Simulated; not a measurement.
# AlNi2: vacancy-rich cells, part 2 of 3

Aim: for AlNi2, follow energy, volume and gap as vacancies are made.

DFT PBE, scalar-relativistic, plane waves, PAW.

## 4. More of the same log: 1 of 6 Al atoms taken out at random

Output, continued:

```text
preconditioner: auto → Kerker (q_TF=auto, 2.797 Å⁻¹)  [metal: Δε(μ)=0.039 eV  Ē_g=6.646 eV  σ=0.100 eV  W_gap=0.21  n_scr=64 (ndim 8)  ℏωp=30.6 eV  f_vac=0.000  D(μ)=15.81/eV (n_scr^D=172)]
SCF iter   2: F=—  HF=-72771.426421 eV  |F-HF|=—  |Δ(HF+E_count)|=   1.82e-4  Δρ=7.88e-5  dr2=7.12e-6  ethr=6.40e-10  ⟨swp⟩=2.0  Hψ=3589  notcnv=0
SCF iter   3: F=—  HF=-72771.426419 eV  |F-HF|=—  |Δ(HF+E_count)|=   1.21e-6  Δρ=1.30e-5  dr2=8.63e-8  ethr=6.40e-10  ⟨swp⟩=2.0  Hψ=2821  notcnv=0
SCF iter   4: F=—  HF=-72771.426419 eV  |F-HF|=—  |Δ(HF+E_count)|=   2.11e-9  Δρ=3.37e-6  dr2=4.86e-9  ethr=3.74e-11  ⟨swp⟩=2.0  Hψ=3421  notcnv=0
iter 5 did not close the SCF: its close was put off for the readings that it lacked (scf_convergence_deferred on its scf_iter line)
SCF iter   5: F=-72771.426419 eV  HF=-72771.426419 eV  |F-HF|=1.21e-9  |Δ(HF+E_count)|=   2.56e-8  Δρ=1.52e-6  dr2=2.05e-9  ethr=2.10e-12  ⟨swp⟩=2.0  Hψ=3570  notcnv=0
SCF iter   6: F=-72771.426419 eV  HF=-72771.426419 eV  |F-HF|=1.60e-10  |Δ(HF+E_count)|=   1.67e-9  Δρ=4.53e-7  dr2=2.96e-10  ethr=1.00e-12  ⟨swp⟩=2.3  Hψ=6075  notcnv=0
SCF 19 converged in 6 iterations: F = -72771.426419 eV  dr2 = 2.96e-10
relax step  19: F+E_penalty+E_count = -72771.42641942 eV  Δ(F+E_penalty+E_count) = +3.746e-3 eV  max|allowed force component| = 1.369e-2 eV/Å  Δτ_max = 0.0000 Å  P = +0.068 GPa  Ω = 198.842 Å³  stress off target by 7.81e-2 GPa  SCF on the basis re-selected at this cell (its energy is not comparable with the rows above)  (6 SCF iters)
basis re-selected at this cell: Δ(F+E_penalty+E_count) = +3.746e-3 eV, ΔP = +0.009 GPa vs the last step (what re-selecting the basis moved, of the pressure what is left beyond the Pulay correction that the steps carried, after the strain that the cell walked since its last selection, with what the two solves' SCF thresholds leave and, on support functions, any second-order correction that the steps lacked; it is no measure of the basis error at this ecutwfc). This SCF's stress stands 7.81e-2 GPa from its target on what of the cell is left free (relax.cell.stress_tol is 3.00e-1 GPa) and its largest allowed force component is 1.37e-2 eV/Å (relax.f_tol is 4.00e-2 eV/Å): within both
SCF converged after 6 iterations
Free energy (F): -72771.426419 eV
Harris-Foulkes:  -72771.426419 eV  (|F-HF|=1.60e-10)
Internal energy: -72771.347371 eV  (E = F + TS)
E sigma→0 (E₀):  -72771.386895 eV
Entropy (-TS):   -0.079049 eV (-4.650 meV/atom)
Fermi energy:    15.021109 eV
--- Per-component energies (eV) ---
  E_band       = -3893.463717
  E_kinetic    = 3533.609809
  E_local      = -50753.641866  (includes V_loc(G=0)·N_el)
  E_nonlocal   = 7692.170979
  E_hartree    = 21731.879873
  E_xc         = -1224.465597
  E_vxc        = -1467.784436  (∫ρ·V_xc dr)
  E_paw        = -21914.745310  (= ΣΔE_a)
  E_vpaw       = -6361.580476  (= ΣTr[D̂ρ^β])
  E_aug_tail   = 0.006412  (compensation charges beyond the density's cutoff)
  E_ewald      = -31836.161671
  E_smearing   = -0.079049  (= −TS)
  E_closure    = -0.000000  (closes the sum)
  Σ components = -72771.426419   (vs F -72771.426419, Δ=0.00e0)
--- Forces (eV/Å), atoms counted from 1 ---
  atom   1  Al    -0.00408906     0.00209800    -0.00013927
  atom   2  Al     0.00402233     0.00119957    -0.00016582
  atom   3  Al    -0.00006325    -0.00491134    -0.00049810
  atom   4  Al    -0.00102279    -0.00008870    -0.01112313
  atom   5  Al    -0.00011799     0.00033097    -0.00508027
  atom   6  Ni     0.00589794    -0.00720347    -0.00098357
  atom   7  Ni    -0.00807586    -0.00169420    -0.00085058
  atom   8  Ni     0.00406664     0.00907075    -0.00035855
  atom   9  Ni    -0.00044124     0.00047408     0.01368863
  atom  10  Ni     0.00039840     0.00031966    -0.00515448
  atom  11  Ni     0.00013751     0.00070970    -0.00547605
  atom  12  Ni     0.00425982    -0.00231070     0.00471172
  atom  13  Ni     0.00006890     0.00458565     0.00532016
  atom  14  Ni    -0.00423007    -0.00253179     0.00549246
  atom  15  Ni    -0.00429078     0.00120914    -0.00044952
  atom  16  Ni     0.00038075    -0.00454788     0.00104990
  atom  17  Ni     0.00309888     0.00329053     0.00001694
  max |Σ_I F_I| component: 4.87e-7 eV/Å
--- Stress (GPa, compression-positive) ---
        0.075269       0.001687       0.000940
        0.001687       0.077064      -0.000209
        0.000940      -0.000209       0.051758
  P = ⅓ Tr σ = 0.0680 GPa (0.680 kbar)
--- Band table (eV; the first three rows and the last of 14) ---
  k-point 0: bands = ["-88.0504", "-88.0494", "-88.0494", "-87.9888", "-87.9885", "-87.9885", "-87.9076", "-87.8927", "-87.8538", "-87.8537", "-87.8521", "-87.8424", "-48.5074", "-48.5074", "-48.5011", "-48.4671", "-48.4671", "-48.4656", "-48.4433", "-48.4392", "-48.4391", "-48.4297", "-48.4196", "-48.4196", "-48.4072", "-48.4071", "-48.4038", "-48.3623", "-48.3623", "-48.3616", "-48.3487", "-48.3486", "-48.3154", "-48.3075", "-48.3075", "-48.2831", "-48.2767", "-48.2766", "-48.2595", "-48.2595", "-48.2564", "-48.2435", "-48.2435", "-48.2395", "-48.1994", "-48.1993", "-48.1993", "-48.1597", "4.9636", "8.9783", "8.9819", "8.9820", "9.5451", "9.9476", "9.9477", "10.3613", "10.4442", "10.5505", "10.5505", "10.6334", "11.2632", "11.2633", "11.3091", "11.5262", "11.5264", "11.9052", "11.9052", "11.9526", "12.2464", "12.2465", "12.3204", "12.3205", "12.3535", "12.3954", "12.4960", "12.4961", "12.5725", "12.5725", "12.7517", "12.7518", "12.7931", "12.8510", "12.8992", "12.9243", "12.9244", "13.0610", "13.0610", "13.1479", "13.4886", "13.4887", "13.5286", "13.6086", "13.6087", "13.7740", "13.7741", "13.8469", "13.8507", "13.8508", "13.9252", "14.1446", "14.1673", "14.1674", "14.2042", "14.2042", "14.2754", "14.3134", "14.3135", "14.4016", "14.4017", "14.4402", "14.5277", "14.5852", "14.5852", "14.8074", "14.8075", "14.9295", "15.1385", "15.1387", "15.5890", "15.5893", "15.6240", "15.7008", "15.9519", "18.7820", "18.7825", "19.5647", "19.5648", "20.2780", "21.7306", "21.7308", "21.7804", "21.9432", "22.1616", "22.5176", "22.5179", "23.0748", "23.0754", "23.0899", "23.7915"]
  k-point 1: bands = ["-88.0502", "-88.0495", "-88.0494", "-87.9888", "-87.9886", "-87.9884", "-87.9076", "-87.8927", "-87.8537", "-87.8534", "-87.8525", "-87.8424", "-48.5073", "-48.5062", "-48.5018", "-48.4736", "-48.4699", "-48.4617", "-48.4457", "-48.4383", "-48.4344", "-48.4289", "-48.4206", "-48.4179", "-48.4069", "-48.4063", "-48.4048", "-48.3671", "-48.3618", "-48.3586", "-48.3485", "-48.3445", "-48.3146", "-48.3100", "-48.3066", "-48.2858", "-48.2766", "-48.2708", "-48.2633", "-48.2604", "-48.2563", "-48.2462", "-48.2421", "-48.2391", "-48.2004", "-48.1994", "-48.1980", "-48.1599", "5.5203", "7.1109", "8.8770", "9.1593", "9.4767", "9.5279", "9.8603", "10.1663", "10.3600", "10.7442", "10.9595", "11.3638", "11.4946", "11.5241", "11.6317", "11.7138", "11.7574", "11.8142", "11.9639", "12.0443", "12.1709", "12.2124", "12.2796", "12.3278", "12.3825", "12.4530", "12.4710", "12.5507", "12.6056", "12.6446", "12.6971", "12.7434", "12.7750", "12.8297", "12.8730", "12.9371", "12.9755", "13.1125", "13.1857", "13.3055", "13.3580", "13.4232", "13.4677", "13.5869", "13.6369", "13.7095", "13.7657", "13.8217", "13.8945", "13.9507", "14.0063", "14.0674", "14.1113", "14.1459", "14.1825", "14.2186", "14.2409", "14.2794", "14.3278", "14.3480", "14.4045", "14.4501", "14.5222", "14.5649", "14.6420", "14.7593", "14.8299", "14.9412", "15.0999", "15.2337", "15.9991", "16.2185", "16.4400", "16.6343", "16.7243", "16.9551", "17.2568", "19.2936", "20.0413", "20.1505", "20.3812", "20.8026", "20.9163", "21.2262", "21.7220", "21.8588", "22.1230", "22.3544", "22.6738", "22.9953", "23.2381"]
  k-point 2: bands = ["-88.0502", "-88.0495", "-88.0494", "-87.9888", "-87.9886", "-87.9884", "-87.9076", "-87.8927", "-87.8538", "-87.8533", "-87.8525", "-87.8424", "-48.5072", "-48.5062", "-48.5018", "-48.4736", "-48.4699", "-48.4617", "-48.4457", "-48.4384", "-48.4344", "-48.4289", "-48.4206", "-48.4179", "-48.4069", "-48.4064", "-48.4048", "-48.3671", "-48.3618", "-48.3585", "-48.3485", "-48.3445", "-48.3146", "-48.3100", "-48.3067", "-48.2858", "-48.2766", "-48.2708", "-48.2633", "-48.2604", "-48.2563", "-48.2461", "-48.2422", "-48.2390", "-48.2004", "-48.1994", "-48.1980", "-48.1599", "5.5204", "7.1111", "8.8767", "9.1593", "9.4766", "9.5277", "9.8603", "10.1661", "10.3599", "10.7442", "10.9595", "11.3638", "11.4947", "11.5241", "11.6317", "11.7138", "11.7575", "11.8142", "11.9639", "12.0443", "12.1708", "12.2124", "12.2797", "12.3279", "12.3824", "12.4531", "12.4709", "12.5508", "12.6056", "12.6446", "12.6971", "12.7434", "12.7750", "12.8298", "12.8731", "12.9371", "12.9754", "13.1125", "13.1856", "13.3055", "13.3580", "13.4233", "13.4677", "13.5869", "13.6369", "13.7096", "13.7656", "13.8215", "13.8945", "13.9506", "14.0062", "14.0675", "14.1113", "14.1460", "14.1825", "14.2186", "14.2409", "14.2794", "14.3278", "14.3479", "14.4044", "14.4501", "14.5222", "14.5649", "14.6421", "14.7594", "14.8298", "14.9412", "15.0997", "15.2336", "15.9992", "16.2187", "16.4401", "16.6345", "16.7246", "16.9551", "17.2576", "19.2940", "20.0413", "20.1503", "20.3820", "20.8022", "20.9167", "21.2267", "21.7216", "21.8582", "22.1229", "22.3538", "22.6734", "22.9947", "23.2377"]
  k-point 13: bands = ["-88.0502", "-88.0495", "-88.0494", "-87.9887", "-87.9886", "-87.9885", "-87.9076", "-87.8928", "-87.8536", "-87.8533", "-87.8526", "-87.8424", "-48.5074", "-48.5063", "-48.5019", "-48.4731", "-48.4707", "-48.4643", "-48.4439", "-48.4386", "-48.4329", "-48.4259", "-48.4229", "-48.4183", "-48.4071", "-48.4067", "-48.4045", "-48.3672", "-48.3653", "-48.3543", "-48.3470", "-48.3459", "-48.3150", "-48.3085", "-48.3055", "-48.2897", "-48.2716", "-48.2706", "-48.2637", "-48.2607", "-48.2586", "-48.2487", "-48.2415", "-48.2385", "-48.2003", "-48.1992", "-48.1980", "-48.1599", "6.5977", "6.8882", "7.3904", "8.2305", "8.5918", "9.7714", "10.3368", "10.4859", "10.7158", "11.0213", "11.1241", "11.3470", "11.4362", "11.5251", "11.7021", "11.7582", "11.8685", "11.9045", "12.0202", "12.1514", "12.2187", "12.2600", "12.3240", "12.3628", "12.4284", "12.4558", "12.5282", "12.5559", "12.6113", "12.7001", "12.7448", "12.7756", "12.8668", "12.8943", "12.9821", "13.0408", "13.1298", "13.2117", "13.2420", "13.3243", "13.3872", "13.4612", "13.4822", "13.5109", "13.5743", "13.6669", "13.7064", "13.7622", "13.8582", "13.9095", "13.9407", "14.0544", "14.1288", "14.1332", "14.1742", "14.2028", "14.2435", "14.2851", "14.3046", "14.3184", "14.4321", "14.4548", "14.5109", "14.5207", "14.6305", "14.7922", "14.8736", "14.9933", "15.0648", "15.2365", "15.3981", "16.3012", "17.3252", "17.4978", "17.7642", "17.9744", "18.0935", "18.3569", "19.3198", "19.7498", "19.9853", "20.2051", "20.4285", "20.5896", "20.8071", "21.1539", "21.3976", "21.7270", "22.0527", "22.2800", "22.4234"]
--- Relaxed structure (18 steps of the walk, 14 accepted, 1 SCFs on fresh bases) ---
  F+E_penalty+E_count = -72771.42641942 eV   max|allowed force component| = 1.369e-2 eV/Å   (the final SCF, on the basis selected at the relaxed cell)
  cell:  # Å, volume = 198.8416 Å³
    - [1.9780327163713864, -3.4261073842926226, 4.890194622156691]
    - [1.9780420663629728, 3.425896283214624, 4.890042833948031]
    - [-3.956243896954541, -0.00011364786923857929, 4.890187182440859]
  atoms:
    - { symbol: Al, position: [0.7922069719358684, 0.4286474674152507, 0.03912583167415262] }
    - { symbol: Al, position: [0.09714286521856819, 0.7074254807692064, 0.45542065783735275] }
    - { symbol: Al, position: [0.37593144766547903, 0.12371378137075811, 0.760328054154273] }
    - { symbol: Al, position: [0.5580021047519979, 0.8894993542677738, 0.22118114613519202] }
    - { symbol: Al, position: [0.913842400517684, 0.245316857769647, 0.5770033033645579] }
    - { symbol: Ni, position: [0.9443192534024807, 0.5964336250117319, 0.22863246465444226] }
    - { symbol: Ni, position: [0.26493515159494707, 0.896911802123758, 0.6075145667114152] }
    - { symbol: Ni, position: [0.5654351086670928, 0.2757913657261053, 0.9281208519347669] }
    - { symbol: Ni, position: [0.19030456673229323, 0.5217914357376935, 0.8534956397490232] }
    - { symbol: Ni, position: [0.37138871663729334, 0.7028841101552583, 0.034607593261016645] }
    - { symbol: Ni, position: [0.7298576452975771, 0.06129912491266032, 0.3930111295607599] }
    - { symbol: Ni, position: [0.5253960242406834, 0.48298674181451645, 0.4643419343195815] }
    - { symbol: Ni, position: [0.8011344979560926, 0.8568825246996229, 0.8146850884392005] }
    - { symbol: Ni, position: [0.15149400149327483, 0.13263525683402608, 0.18856082369843877] }
    - { symbol: Ni, position: [0.676794597007404, 0.6540483855216138, 0.6428858107147037] }
    - { symbol: Ni, position: [-0.020321028532144847, 0.008297544225071951, 0.9857130905414431] }
    - { symbol: Ni, position: [0.3225786493134071, 0.31115744944530443, 0.33998009984967825] }
```

Wall time 94 s (4 threads of AMD EPYC 9R45 (Zen 5), shared host); peak memory 1.1 GiB.

Step by step:

```
step  energy from step 1 (eV/cell)  largest force component (eV/Å)  pressure (GPa)  volume (Å³)
   1                        0.0000                          0.8675           -3.70       209.15
   2                       -0.3009                          0.7708           -1.44       204.81
   3                       -0.6985                          0.4568           -0.47       201.53
   4                       -0.9077                          0.3996            0.62       199.14
   5                       -1.0857                          0.4850            0.48       198.75
   6                       -1.2976                          0.4800           -0.02       198.82
   7                       -1.4453                          0.2043            0.29       198.25
   8                       -1.5373                          0.1271           -0.15       198.89
   9                       -1.5774                          0.0657           -0.08       199.30
 10x                       -1.2415                          1.2339            0.82       199.67
  11                       -1.5837                          0.0370            0.07       199.17
  12                       -1.5938                          0.0442           -0.13       199.35
  13                       -1.6127                          0.0630            0.06       199.01
 14x                       -1.6044                          0.2618            0.10       198.76
  15                       -1.6255                          0.0274            0.01       198.93
 16x                       -1.6192                          0.1836           -0.14       199.09
 17x                       -1.6234                          0.0723           -0.12       199.01
  18                       -1.6267                          0.0139            0.06       198.84
  19                       -1.6229                          0.0137            0.07       198.84
```

Step 1 is the start. Step 19 repeats the geometry before on a plane-wave basis chosen anew for that cell, so the energy can jump there without any move; the table keeps such jumps. 4 steps were tried and not accepted (10, 14, 16, 17; marked x where the table lists them).

| input's cell | before | after | change |
| --- | --- | --- | --- |
| a (Å) | 6.396 | 6.290 | -1.7 % |
| b (Å) | 6.396 | 6.290 | -1.7 % |
| c (Å) | 6.396 | 6.290 | -1.6 % |
| α (°) | 66.04 | 66.01 | -0.03° |
| β (°) | 66.04 | 66.01 | -0.03° |
| γ (°) | 66.04 | 66.01 | -0.03° |
| volume (Å³/atom) | 12.30 | 11.70 | -4.9 % |

Largest move: Ni9, 1.29 Å, apart from the change of the cell.

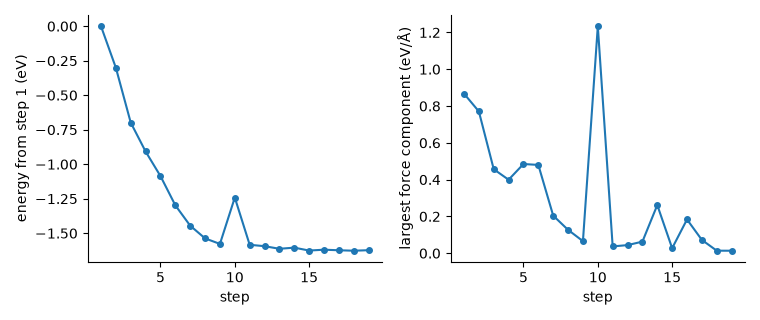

Energy and largest force along the relaxation.

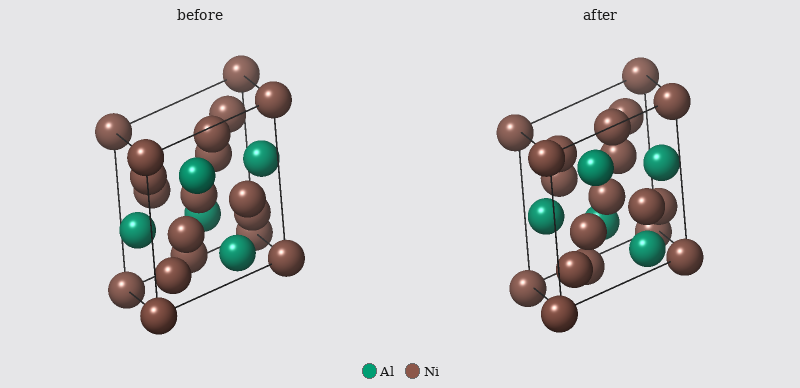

Before and after, at one scale, seen slightly off an axis. One cell is drawn; atoms on the faces stand again on the opposite ones.

(Part 2 of 3 ends here.)
